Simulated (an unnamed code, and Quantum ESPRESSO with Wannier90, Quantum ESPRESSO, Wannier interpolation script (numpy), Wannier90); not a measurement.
# AgPt in the unnamed code and in Quantum ESPRESSO with Wannier90

Aim: run one cell of AgPt through two programs and see how far the Hall conductivities agree.

Calculated with the unnamed code, and Quantum ESPRESSO with Wannier90; PBE, plane waves, spinors with spin–orbit coupling; Wannier interpolation.

## 1. Set-up

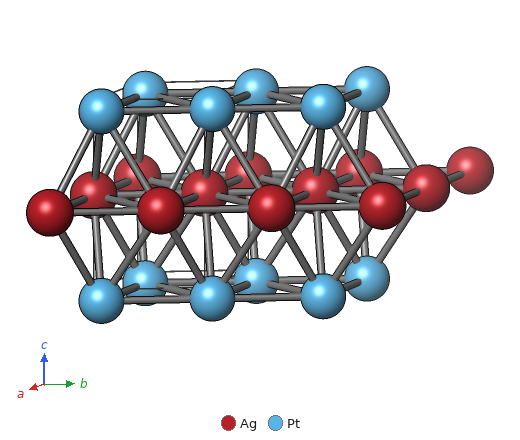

The cell as given, slightly off an axis (silver red, platinum blue). 2×3×1 cells are drawn. Some periodic images of atoms are drawn too.

The cell is taken from the Materials Project. The cell comes from a database of computed structures and need not be a phase that has been made.

## 2. Self-consistent run, the unnamed code

Without spin–orbit coupling the spin Hall conductivity of a non-magnetic crystal vanishes, so the run uses two-component states. It also sets the energy scale for the windows of the Wannier step. A path through the zone is solved too, as a test for the model.

Input file input.yaml:

```yaml
crystal:
  lattice:
    - [2.783046805, 0.0, 0.0]
    - [-1.3915234025, 2.4101892331, 0.0]
    - [0.0, 0.0, 4.79510668]
  atoms:
    - { symbol: Ag, position: [0.0, 0.0, 0.5] }
    - { symbol: Pt, position: [0.66666667, 0.33333333, 0.0] }
kpoints:
  mp_grid: { grid: [9, 9, 5] }
  band_path:
    path:
      - [0.0, 0.0, 0.0]
      - [0.5, 0.0, 0.0]
      - [0.3333333333, 0.3333333333, 0.0]
      - [0.0, 0.0, 0.0]
      - [0.0, 0.0, 0.5]
      - [0.5, 0.0, 0.5]
    npoints: 15
scf:
  occupations: { method: fermi_dirac, width: 0.05 }
  n_extra_bands: 17
  max_iter: 120
hamiltonian:
  xc: pbe
magnetization:
  noncollinear: true
  spin_orbit: true
output:
  write_bands: true
  eigenvalues: true
checkpoint:
  write: ck
```

Started as:

```bash
dft run input.yaml --threads 2 --pin off --max-ram 6144MiB --backend cpu --events-out ev --progress --plain --runs-dir out
```

Numbers of over 12 decimals in the logs are rounded to 6 here.

What it wrote:

```text
scf.n_extra_bands = 17 over 37 filled bands (N_el = 37.0): the run solves 54 bands
Engine: dft, aarch64-unknown-linux-gnu
Pseudopotentials: kind: paw_fr
Pseudopotential: Ag, paw_fr, valence charge 19, recommended cutoff 420 eV (normal), Ag.paw#standard-fr
Pseudopotential: Pt, paw_fr, valence charge 18, recommended cutoff 420 eV (normal), Pt.paw#standard-fr
Functional definition: PBE
[...]
k-point 0: bands = [... 33 lower, 17.4376, 18.9291, 18.9291, 19.2734, 19.2734, 19.6215, 19.6215, 24.1860, ... 13 higher]
  k-point 1: bands = [... 33 lower, 17.5292, 17.9023, 17.9023, 19.0248, 19.0248, 19.5788, 19.6292, 26.0198, ... 13 higher]
  k-point 2: bands = [... 33 lower, 17.1429, 17.6905, 17.6905, 18.9829, 18.9829, 19.5531, 19.5861, 29.3495, ... 13 higher]
  k-point 35: bands = [... 33 lower, 18.2155, 19.1652, 19.1908, 24.4450, 24.5368, 25.8336, 26.0422, 26.1512, ... 13 higher]
[key lines of the parts left out:]
SCF converged after 9 iterations
Magnetization: |M| = 0.0000 μB,  M = (+0.0000, +0.0000, +0.0000) μB
Free energy (F): -20150.609339 eV
Fermi energy:    19.886729 eV
```

The job ended after 29 s (2 threads of Arm Neoverse N1, shared host; peak memory 0.47 GiB; 57 s of CPU time).

Numbers from this step:

| Item | Value |
| --- | --- |
| Fermi energy | 19.89 eV |

The run, held to time reversal, converged; its Fermi energy lies at 19.89 eV on this program's zero.

## 3. Wannier functions

Hall sums need up to millions of k-points, far too many to solve directly. Wannier functions carry the Hamiltonian from a coarse mesh to any point. States in the frozen window are kept exactly on the mesh, and the wide outer window gives the s and p orbitals states to project on.

Trial orbitals: Ag 5s, Ag 5p, Ag 4d, Pt 6s, Pt 6p and Pt 5d (36 spinor functions). The windows are counted from the Fermi energy of the run before: outer to 39.0 eV above it, frozen to 3.0 eV.

input.yaml, the sections that differ from step 2:

```yaml
kpoints:
  mp_grid: { grid: [9, 9, 5] }
checkpoint:
  read: ck
output:
  wannier:
    kmesh: [6, 6, 3]
    projections:
      - { species: Ag, l: s, shell: 5 }
      - { species: Ag, l: p, shell: 5 }
      - { species: Ag, l: d, shell: 4 }
      - { species: Pt, l: s, shell: 6 }
      - { species: Pt, l: p, shell: 6 }
      - { species: Pt, l: d, shell: 5 }
    seedname: w
    disentanglement: { window: [10.98, 58.94], frozen_window: [10.98, 22.89] }
# crystal, scf, hamiltonian, magnetization: as in step 2
```

What it wrote:

```text
Ag: the file doesn't list 5p, so it is added from the neutral free atom; the dataset's partial waves leave at most 1.1e-2 of an orbital's norm unspanned inside its sphere
Pt: the file doesn't list 6p, so it is added from the neutral free atom; the dataset's partial waves leave at most 1.5e-2 of an orbital's norm unspanned inside its sphere
[...]
Crystal: 2 atoms, lattice volume = 32.164 Å³
[...]
k-point 0: bands = [... 33 lower, 17.4375, 18.9291, 18.9291, 19.2734, 19.2734, 19.6214, 19.6214, 24.1860, ... 13 higher]
  k-point 1: bands = [... 33 lower, 17.5292, 17.9023, 17.9023, 19.0247, 19.0247, 19.5787, 19.6291, 26.0198, ... 13 higher]
  k-point 2: bands = [... 33 lower, 17.1429, 17.6905, 17.6905, 18.9828, 18.9828, 19.5530, 19.5861, 29.3495, ... 13 higher]
  k-point 35: bands = [... 33 lower, 18.2155, 19.1652, 19.1907, 24.4450, 24.5368, 25.8336, 26.0422, 26.1512, ... 13 higher]
[key lines of the parts left out:]
SCF converged after 3 iterations
Magnetization: |M| = 0.0000 μB,  M = (+0.0000, +0.0000, +0.0000) μB
Free energy (F): -20150.609339 eV
Fermi energy:    19.886707 eV
```

It took 73 s on 2 threads; peak memory 0.89 GiB.

The run wrote the overlaps, projections and energies for the next step.

## 4. Interpolation on dense meshes

The spin Berry curvature peaks sharply where spin–orbit coupling splits states near the Fermi energy, so the sum is repeated on finer meshes, and a temperature smooths the occupation step.

A script picks the subspace from the projections, lowers the spread by a short descent, and takes spin and orbital operators from the orthonormalised projections. Pairs of states closer than 0.02 eV are damped in the spin and orbital sums (the key broadening serves the optics alone). Meshes are rounded to multiples of the Wannier mesh, and the results are averaged over the point group, which imposes its zeros and equalities. The tops of the windows are set anew from the energies on the Wannier mesh. 

Input file berry.in:

```
seed = w
model = projections
fermi_energy = 19.88673
temperature = 300
threads = 2
electrons = 21
meshes = 24 24 12  48 48 24  72 72 36
reduce_mesh = true
outer_window = 10.98 58.10
frozen_window = 10.98 22.89
subspace_iterations = 15
spread_steps = 150
start = atomic
broadening = 0.1
plane = -0.5 -0.0 -0.5  1 0 0  0 0 1
plane_points = 61
node_window = 0.2
node_mesh = 14
bands_file = bands.tsv
path = 0 0 0  0.5 0 0  0.33333333 0.33333333 0  0 0 0  0 0 0.5  0.5 0 0.5
check_window = 1.5
```

Started as:

```bash
python berry.py berry.in
```

What it wrote:

```text
Wannier interpolation of Berry-phase quantities

 bands 86, functions 36, k-points 108 (6 6 3), neighbours 8
 states in the outer window: 62 to 69; frozen: 20 to 24
 subspace: Omega_I = 27.8908 A^2 after 15 iterations; least singular value of the projections 7.68e-02; spread descent 150 steps; share on the trial orbitals 0.9905
 total spread 36.3640 A^2
   n      centre (A)                     spread (A^2)
   1   -0.2290   -0.4669    1.9582     1.1713
   2   -0.3162   -0.4630    2.0823     1.1529
   3   -0.1362   -0.4000    2.7927     1.0507
   4   -0.1010   -0.3614    2.8325     1.0393
   5    0.5174   -0.2936    2.3766     1.0775
   6    0.6212   -0.2976    2.2355     1.0902
[...]
sums are averaged over 24 operations of the point group (12 with time reversal)
 Fermi level of the model for 21 electrons at 300 K: 19.9052 eV (+18 meV from the typed one)

 bands on the path within 1.5 eV of the Fermi level: miss against the run's own, r.m.s. 9.6 meV, largest 40 meV (682 levels)
 model ready after 59 s

 anomalous Hall conductivity at the Fermi level (S/cm)
   mesh            T = 0: yz          zx          xy    |  T: yz          zx          xy       seconds   points summed
   24   24   12          0.0         0.0         0.0  |         0.0         0.0         0.0      17.7      6912
   48   48   24          0.0         0.0         0.0  |         0.0         0.0         0.0      13.7      5400
   72   72   36          0.0         0.0         0.0  |         0.0         0.0         0.0      36.4     14364
 mesh 24 24 12: spin Hall z:xy x:yz y:zx    1007.1     847.2    1082.7; orbital    2405.6   -1818.0    -606.3; Nernst   0.000   0.000   0.000
 mesh 48 48 24: spin Hall z:xy x:yz y:zx    1225.1     893.4    1090.2; orbital    2416.7   -1820.3    -620.2; Nernst   0.000   0.000   0.000
 mesh 72 72 36: spin Hall z:xy x:yz y:zx    1117.7     931.8    1100.7; orbital    2305.8   -1795.0    -619.6; Nernst   0.000   0.000   0.000
 largest part removed by the averaging on the shifted mesh 24 24 12 (noise of model and mesh): ahc 27, shc 399, ohc 109

 at the Fermi level, T = 300 K: states below 20.997, density of states 0.901 /eV a cell
[...]
plasma energies xx yy zz (eV):    6.860    6.860    4.659
[...]
spin Hall conductivity ((hbar/e) S/cm); rows current, columns field
   x         0.0        0.0        0.0
             0.0        0.0      931.8
             0.0    -1100.7        0.0
   y         0.0        0.0     -931.8
             0.0        0.0        0.0
          1100.7        0.0        0.0
   z         0.0     1117.7        0.0
         -1117.7        0.0        0.0
             0.0        0.0        0.0
 orbital (atom-centred) Hall conductivity ((hbar/e) S/cm); rows current, columns field
   x         0.0        0.0        0.0
             0.0        0.0    -1795.0
             0.0      619.6        0.0
   y         0.0        0.0     1795.0
             0.0        0.0        0.0
          -619.6        0.0        0.0
   z         0.0     2305.8        0.0
         -2305.8        0.0        0.0
             0.0        0.0        0.0
[...]
curvature map on 61 x 61 points: largest |Omega| x y z (A^2)      369.6      183.2       36.3

 touching points of neighbouring bands within 0.2 eV: 3 found (3 s; the search isn't exhaustive)
    k (fractional)              lower band  E-EF (eV)  Chern number
   0.1492   0.2287   0.0068       21      -0.042 line or unresolved
  -0.2333   0.3748   0.0051       21      -0.077 line or unresolved
   0.0190   0.3275  -0.4966       23       0.046 line or unresolved

 done after 141 s
```

The job ended after 2.4 min (2 threads; peak memory 0.53 GiB).

The model follows the run's bands within 1.5 eV of the Fermi energy to 9.6 meV r.m.s. and 40 meV at worst, inside the 50 and 400 meV that were set as limits.

On the meshes from coarse to fine the spin Hall component z:xy at 300 K reads 1007, 1225 and 1118 (hbar/e) S/cm. The last step changes it by about 10 %.

T = 300 K, mesh [72, 72, 36]. Spin Hall conductivity against shift of the Fermi energy, zero at the neutral filling; values in (hbar/e) S/cm:

```csv
shift of the Fermi energy (eV),z:xy,x:yz,y:zx
-1.4,-4.00,-108,323
-1.2,732,849,249
-1.0,206,770,-4.4
-0.8,-89.7,613,673
-0.6,861,1014,641
-0.4,1255,1163,672
-0.2,1323,1098,958
0.0,1118,932,1101
0.2,940,867,1085
0.4,882,797,1004
0.6,847,650,777
0.8,349,489,620
1.0,51.2,382,535
1.2,-66,213,533
1.4,-84.1,106,458
```

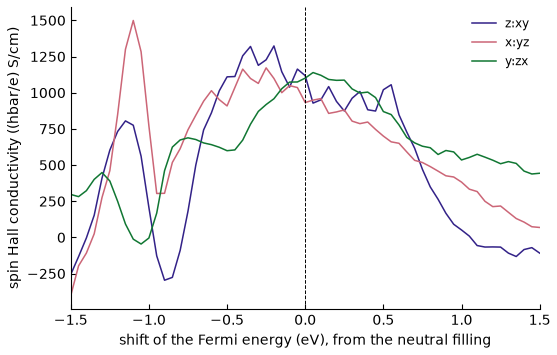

Spin Hall conductivity against shift of the Fermi energy.

## 5. The state with spin–orbit coupling, Quantum ESPRESSO

The second program starts from the same cell.

Input file scf.in:

```
&control
  calculation = 'scf', prefix = 'w', outdir = './tmp', pseudo_dir = './pseudo'
/
&system
  ibrav = 0, nat = 2, ntyp = 2
  ecutwfc = 71
  occupations = 'smearing', smearing = 'fd', degauss = 0.003675
  nbnd = 55
  noncolin = .true., lspinorb = .true.
/
&electrons
  conv_thr = 1e-09, mixing_beta = 0.4, mixing_mode = 'plain', electron_maxstep = 100
/
CELL_PARAMETERS angstrom
 2.78304681 0.00000000 0.00000000
 -1.39152340 2.41018923 0.00000000
 0.00000000 0.00000000 4.79510668
ATOMIC_SPECIES
 Ag 1.0 Ag.upf
 Pt 1.0 Pt.upf
ATOMIC_POSITIONS crystal
 Ag 0.00000000 0.00000000 0.50000000
 Pt 0.66666667 0.33333333 0.00000000
K_POINTS automatic
 9 9 5 0 0 0
```

Started as:

```bash
OMP_NUM_THREADS=1 mpirun -n 2 pw.x -nk 2 -in scf.in > scf.out
```

What it wrote:

```text
[excerpt: banner, timings and solver notes left out]
Program PWSCF v.7.5 starts
     bravais-lattice index     =            0
     lattice parameter (alat)  =       5.2592  a.u.
     unit-cell volume          =     217.0534 (a.u.)^3
     number of atoms/cell      =            2
     number of atomic types    =            2
     number of electrons       =        37.00
     number of Kohn-Sham states=           55
[...]
Called by electrons:
     Called by c_bands:
     Called by *egterg:
     Called by h_psi:
     General routines
     Parallel routines
=------------------------------------------------------------------------------=
   JOB DONE.
=------------------------------------------------------------------------------=
=------------------------------------------------------------------------------=
   JOB DONE.
=------------------------------------------------------------------------------=
[key lines of the parts left out:]
!    total energy              =    -571.63988659 Ry
the Fermi energy is    20.0128 ev
convergence has been achieved in  11 iterations
```

Numbers from this step:

```
Fermi energy : 20.01 eV
```

The run, held to time reversal, converged; its Fermi energy lies at 20.01 eV on this program's zero.

## 6. States on the Wannier mesh

This interface needs every point of a uniform mesh, without symmetry, and many empty states for the outer window.

Input file nscf.in:

```
&control
  calculation = 'nscf', prefix = 'w', outdir = './tmp', pseudo_dir = './pseudo', verbosity = 'low'
/
&system
  ibrav = 0, nat = 2, ntyp = 2
  ecutwfc = 71
  occupations = 'smearing', smearing = 'fd', degauss = 0.003675
  nbnd = 90
  noncolin = .true., lspinorb = .true.
  nosym = .true., noinv = .true.
/
&electrons
  conv_thr = 1e-09, mixing_beta = 0.4, mixing_mode = 'plain', electron_maxstep = 100, diago_full_acc = .true.
/
CELL_PARAMETERS angstrom
 2.78304681 0.00000000 0.00000000
 -1.39152340 2.41018923 0.00000000
 0.00000000 0.00000000 4.79510668
ATOMIC_SPECIES
 Ag 1.0 Ag.upf
 Pt 1.0 Pt.upf
ATOMIC_POSITIONS crystal
 Ag 0.00000000 0.00000000 0.50000000
 Pt 0.66666667 0.33333333 0.00000000
K_POINTS crystal
108
 0.0000000000 0.0000000000 0.0000000000 0.00925926
 0.0000000000 0.0000000000 0.3333333333 0.00925926
 0.0000000000 0.0000000000 0.6666666667 0.00925926
 ... (the rest of the uniform mesh)
```

Started as:

```bash
OMP_NUM_THREADS=1 mpirun -n 2 pw.x -nk 2 -in nscf.in > nscf.out
```

What it wrote:

```text
[excerpt: banner, timings and solver notes left out]
[banner, memory and clock lines left out]
     bravais-lattice index     =            0
     lattice parameter (alat)  =       5.2592  a.u.
     unit-cell volume          =     217.0534 (a.u.)^3
     number of atoms/cell      =            2
     number of atomic types    =            2
     number of electrons       =        37.00
     number of Kohn-Sham states=           90
     kinetic-energy cutoff     =      71.0000  Ry
     charge density cutoff     =     284.0000  Ry
[...]
Dense  grid:    17563 G-vectors     FFT dimensions: (  30,  30,  50)
     The potential is recalculated from file :
     ./tmp/w.save/charge-density
     Starting wfcs are   40 randomized atomic wfcs +   50 random wfcs
     Band Structure Calculation
     End of band structure calculation
     Number of k-points >= 100: set verbosity='high' to print the bands.
     the Fermi energy is    19.9354 ev
     (compare with:    20.0128 eV, computed in scf)
     XML data file, pseudopotentials, collected wavefunctions
```

## 7. The interface to Wannier90

Overlaps between neighbouring points give spreads and the position operator; the spin matrices serve the spin current.

Input file pw2wan.in:

```
&inputpp
  outdir = './tmp', prefix = 'w', seedname = 'w'
  write_mmn = .true., write_amn = .true., write_spn = .true., spn_formatted = .true.
/
```

Started as:

```bash
OMP_NUM_THREADS=1 mpirun -n 2 pw2wannier90.x -in pw2wan.in > pw2wannier90.out
```

What it wrote:

```text
[excerpt: banner, timings and solver notes left out]
[banner, memory and clock lines left out]
     Reading nscf_save data
     ./tmp/w.save/
     IMPORTANT: XC functional enforced from input :
     Exchange-correlation= PBE
                           (   1   4   3   4   0   0   0)
     Any further DFT definition will be discarded
     Please, verify this is what you really want
     Reading collected, re-writing distributed wavefunctions
      Spin CASE ( non-collinear )
  Wannier mode is: standalone
  -----------------
  *** Reading nnkp
  -----------------
[...]
0.000000    0.000000    0.861485  1  1  1    1.000000
[... cut ...]
  *** Compute  A projections
  Number of local k points =      108
  AMN calculated
  ---------------
  *** Compute  M
  ---------------
  Number of local k points =      108
  MMN calculated
  ------------------
  *** Compute  Spin
  ------------------
  Number of local k points =      108
  SPIN calculated
  *** Orbital terms are not computed
  *** SHC terms are not computed
  ----------------
  *** Write bands
  ----------------
  *** Plot info is not printed
  *** Parity info is not printed
  ------------
  *** Stop pp
  ------------
     Internal routines:
     Internal routines:
```

## 8. Subspace and localisation

Wannier90 first disentangles the subspace, then fixes the gauge.

Input file w.win:

```
num_wann = 36
num_bands = 74
exclude_bands = 1-16
dis_win_max = 60.57
dis_froz_max = 23.01
dis_num_iter = 200
dis_conv_tol = 1e-7
dis_mix_ratio = 0.8
num_iter = 200
conv_tol = 1e-6
conv_window = 4
num_print_cycles = 50
guiding_centres = true
spinors = true
spn_formatted = true
write_u_matrices = true
begin projections
f=0.000000,0.000000,0.500000:s;p;d
f=0.666667,0.333333,0.000000:s;p;d
end projections
begin unit_cell_cart
ang
 2.78304681 0.00000000 0.00000000
 -1.39152340 2.41018923 0.00000000
 0.00000000 0.00000000 4.79510668
end unit_cell_cart
begin atoms_frac
Ag 0.00000000 0.00000000 0.50000000
Pt 0.66666667 0.33333333 0.00000000
end atoms_frac
mp_grid = 6 6 3
begin kpoints
 0.0000000000 0.0000000000 0.0000000000
 0.0000000000 0.0000000000 0.3333333333
 0.0000000000 0.0000000000 0.6666666667
 ... (the rest of the uniform mesh)
end kpoints
```

Started as:

```bash
OMP_NUM_THREADS=1 mpirun -n 2 wannier90.x w > wannier90.out
```

What it wrote:

```text
[excerpt: banners, tables of k-points and intermediate centres left out]
                                    SYSTEM
                                    ------
                              Lattice Vectors (Ang)
                    a_1     2.783047   0.000000   0.000000
                    a_2    -1.391523   2.410189   0.000000
                    a_3     0.000000   0.000000   4.795107
                   Unit Cell Volume:      32.16399  (Ang^3)
                        Reciprocal-Space Vectors (Ang^-1)
                    b_1     2.257664   1.303463  -0.000000
[...]
 All done: wannier90 exiting
```

Wannier90's subspace iteration was stopped at its cap, which is common practice; the check of the interpolation is the first test of the model.

Numbers from this step:

```
gauge-invariant spread : 26.89 Å²
diagonal spread        : 0.009047 Å²
off-diagonal spread    : 7.470 Å²
total spread           : 34.37 Å²
```

Interpolated by postw90 (geninterp) along a path through the zone, the model misses the run's bands near the Fermi energy by 16 meV r.m.s. (68 meV at most).

(Part 1 of 2 ends here.)

[Logs and program files are shortened in this print: banners, set-up blocks, solver, clock and traceback lines can be left out without a mark of their own.]

[Logs are printed without paths, hosts, clocks, repeated set-up lines and the standing remarks that a program may print on its own settings, such as how far it seeks lower states.]

[Hosts, paths, dates, database ids (printed as entryN), source tags and the programs' standing remarks are cut or masked in the printed files.]

[Where a cell is said to come from a database of computed structures, the database is the Materials Project.]

[Lattice constants of own cells that a recipe calls measured were typed without a cited source.]
